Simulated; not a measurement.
# Geometry relaxation of SiH3Cl

The run: geometry relaxation of SiH3Cl. Method and program: RKS PBE0-D4/def2-TZVP.

Figures and captions count atoms from 1; the log counts them from 0 in places.

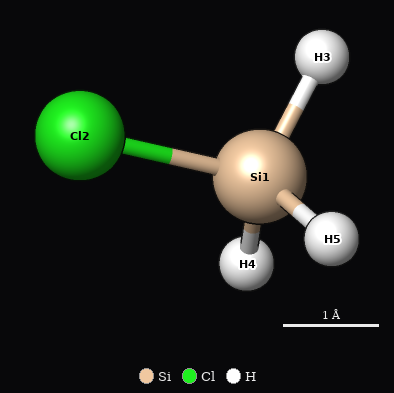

*The starting structure (ball-and-stick view, seen at a tilt; atoms are numbered from 1 in the order of the input).*

Bond lengths as drawn: Cl–Si 2.06 Å and H–Si 1.48 Å.

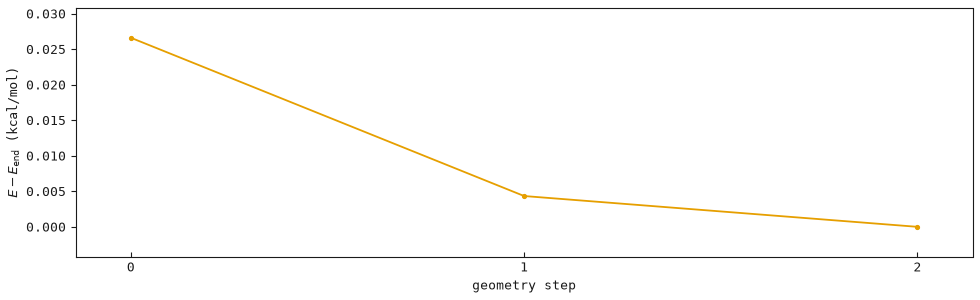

*Progress of the relaxation, step by step (the first geometry is step 0 here and step 1 in the log).*

The atom that moves furthest after the best rigid fit is H4 (0.010 Å). Largest moves by element: H 0.010 Å, Cl 0.009 Å, Si 0.009 Å. Among the contacts that change: Si1–Cl2 2.058 → 2.053 Å. Over 2 geometry steps the energy falls by 0.03 kcal/mol. Largest force component: 0.13 eV/Å at the start, 0.0034 eV/Å at the end. (Atoms are counted from 1 in the order of the input.)

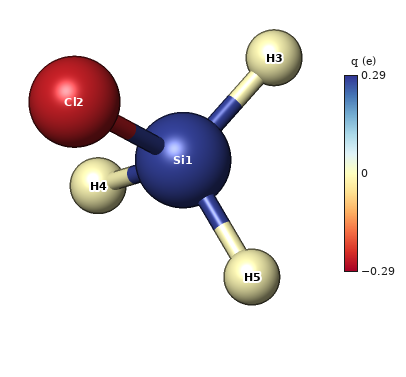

*Mulliken charges, as the colour of each atom (ball-and-stick view, seen at a tilt; atoms are numbered from 1 in the order of the input; Mulliken charges depend strongly on the basis).*

By element: Si +0.28, Cl −0.25 and H −0.01 e.

These pictures come from the run below.

**Input**
```yaml
crystal:
  periodic: [false, false, false]
  atoms:
    - {symbol: Si, position_ang: [0.102272, 0.115863, -1.487546]}
    - {symbol: Cl, position_ang: [-1.511043, -0.909239, -0.725232]}
    - {symbol: H, position_ang: [0.062858, 1.507015, -0.986157]}
    - {symbol: H, position_ang: [-0.016962, 0.097684, -2.964738]}
    - {symbol: H, position_ang: [1.344094, -0.567178, -1.063825]}
basis:
  gaussian: {orbitals: def2-TZVP}
hamiltonian: {xc: pbe0, dispersion: d4}
relax: {f_tol: 0.005, max_steps: 200}
```

Launch command:
```bash
dft run in.yaml --threads 4 --pin off --events-out ev --progress --plain --max-ram 9574MiB
```

**Output**
```
Functional definition: PBE0
  name "PBE0"
  cite "Adamo & Barone, J. Chem. Phys. 110, 6158 (1999) doi:10.1063/1.478522"
  cite "Perdew, Burke & Ernzerhof, Phys. Rev. Lett. 77, 3865 (1996) doi:10.1103/PhysRevLett.77.3865"
  parent pbe
  parameter a = 0.25
  parameter kappa = 0.804
  parameter beta = 0.06672455060314922
  exchange = (1 - a)*pbe_x(kappa = kappa, mu = beta*pi^2/3) + a*exact_x
  correlation = pbe_c(beta = beta)
668 factors; their error is unknown
mean field evaluation 1: about -20442.9748 eV, gradient 1.0e1 eV
mean field evaluation 2: about -20443.1890 eV, gradient 6.3e0 eV
mean field evaluation 4: about -20443.2625 eV, gradient 1.5e-1 eV
mean field evaluation 8: about -20443.3331 eV, gradient 2.0e-2 eV
mean field -20443.33305625 eV, -751.2786328282 hartree, gradient 1.7e-5 eV, S^2 0.000000; 0 other end points of the search recorded, 0 dependent functions left out
the calculation of the forces begins
reference -20443.33308266 eV, -751.2786337990 hartree; 17, 17 occupied and 75, 75 virtual orbitals, 668 factors
relax step   1: F+E_penalty+E_count = -20443.39535921 eV  Δ(F+E_penalty+E_count) = +0.000e0 eV  max|allowed force component| = 1.326e-1 eV/Å  Δτ_max = 0.0000 Å  (22 SCF iters, accepted)
these checks for a lower state are left out or cut short: starts, cluster_reference, orbital_swaps, neighbouring_geometries, increment
668 factors; their error is unknown
mean field evaluation 16: about -20443.2636 eV, gradient 1.8e-3 eV
mean field -20443.33401402 eV, -751.2786680259 hartree, gradient 4.7e-5 eV, S^2 0.000000; 0 other end points of the search recorded, 0 dependent functions left out
the calculation of the forces begins
reference -20443.33404044 eV, -751.2786689965 hartree; 17, 17 occupied and 75, 75 virtual orbitals, 668 factors
relax step   2: F+E_penalty+E_count = -20443.39632491 eV  Δ(F+E_penalty+E_count) = -9.657e-4 eV  max|allowed force component| = 2.522e-2 eV/Å  Δτ_max = 0.0163 Å  (24 SCF iters, accepted)
these checks for a lower state are left out or cut short: starts, cluster_reference, orbital_swaps, neighbouring_geometries, increment
668 factors; their error is unknown
mean field -20443.33419423 eV, -751.2786746485 hartree, gradient 4.6e-5 eV, S^2 0.000000; 0 other end points of the search recorded, 0 dependent functions left out
the calculation of the forces begins
reference -20443.33422064 eV, -751.2786756189 hartree; 17, 17 occupied and 75, 75 virtual orbitals, 668 factors
relax step   3: F+E_penalty+E_count = -20443.39651303 eV  Δ(F+E_penalty+E_count) = -1.881e-4 eV  max|allowed force component| = 3.387e-3 eV/Å  Δτ_max = 0.0059 Å  (25 SCF iters, accepted)
668 factors; their error is unknown
mean field evaluation 32: about -20443.2635 eV, gradient 2.8e-2 eV
mean field -20443.33419423 eV, -751.2786746485 hartree, gradient 4.6e-5 eV, S^2 0.000000; 1 other end points of the search recorded, 0 dependent functions left out
the calculation of the forces begins
reference -20443.33422064 eV, -751.2786756189 hartree; 17, 17 occupied and 75, 75 virtual orbitals, 668 factors
Total energy: -20443.39653944 eV, -751.2809657924 hartree
Atom 0 at     0.096681     0.112691    -1.494080 Å, force    -0.000924    -0.000541    -0.000748 eV/Å
Atom 1 at    -1.507169    -0.907141    -0.717076 Å, force    -0.003387    -0.002150     0.001465 eV/Å
Atom 2 at     0.062090     1.502208    -0.984014 Å, force     0.001264     0.002606     0.001061 eV/Å
Atom 3 at    -0.009901     0.102207    -2.970797 Å, force     0.000111     0.000183    -0.002754 eV/Å
Atom 4 at     1.339519    -0.565820    -1.061531 Å, force     0.002936    -0.000097     0.000975 eV/Å
Dipole moment:     0.204865     0.130266    -0.099166 e Å
```

**Trajectory as extended XYZ (Å, eV, eV/Å), 3 frames, from step=1 to step=3**
```
5
Properties=species:S:1:pos:R:3:forces:R:3 step=1 energy=-20443.39536
Si    0.1023    0.1159   -1.4875   -0.1326  -0.0776  -0.0966
Cl   -1.5110   -0.9092   -0.7252    0.0672   0.0409   0.0142
H     0.0629    1.5070   -0.9862    0.0125   0.0119   0.0320
H    -0.0170    0.0977   -2.9647    0.0353   0.0208   0.0190
H     1.3441   -0.5672   -1.0638    0.0175   0.0040   0.0315
5
Properties=species:S:1:pos:R:3:forces:R:3 step=2 energy=-20443.39633
Si    0.0954    0.1120   -1.4969   -0.0019  -0.0021   0.0252
Cl   -1.5066   -0.9070   -0.7121    0.0067   0.0051  -0.0248
H     0.0614    1.4998   -0.9832   -0.0018   0.0132  -0.0067
H    -0.0062    0.1047   -2.9747   -0.0138  -0.0090   0.0136
H     1.3371   -0.5654   -1.0606    0.0109  -0.0072  -0.0073
5
Properties=species:S:1:pos:R:3:forces:R:3 step=3 energy=-20443.39651
Si    0.0967    0.1127   -1.4941   -0.0009  -0.0005  -0.0007
Cl   -1.5072   -0.9071   -0.7171   -0.0034  -0.0022   0.0015
H     0.0621    1.5022   -0.9840    0.0013   0.0026   0.0011
H    -0.0099    0.1022   -2.9708    0.0001   0.0002  -0.0028
H     1.3395   -0.5658   -1.0615    0.0029  -0.0001   0.0010
```

**Key numbers**

- outcome: converged
- total energy: −20443.3965 eV
- mean-field energy: −20443.3342 eV
- dispersion energy: −0.0623 eV
- SCF solution under orbital rotations: stable
- largest force (length of the vector) at the end: 0.004 eV/Å
- dipole moment: 1.26 D
- hardware: 4 threads of Arm Neoverse V2, 23 GiB of memory available, shared host
- wall time: 1.9 s (CPU time 6.4 s)
- peak memory: 0.48 GiB
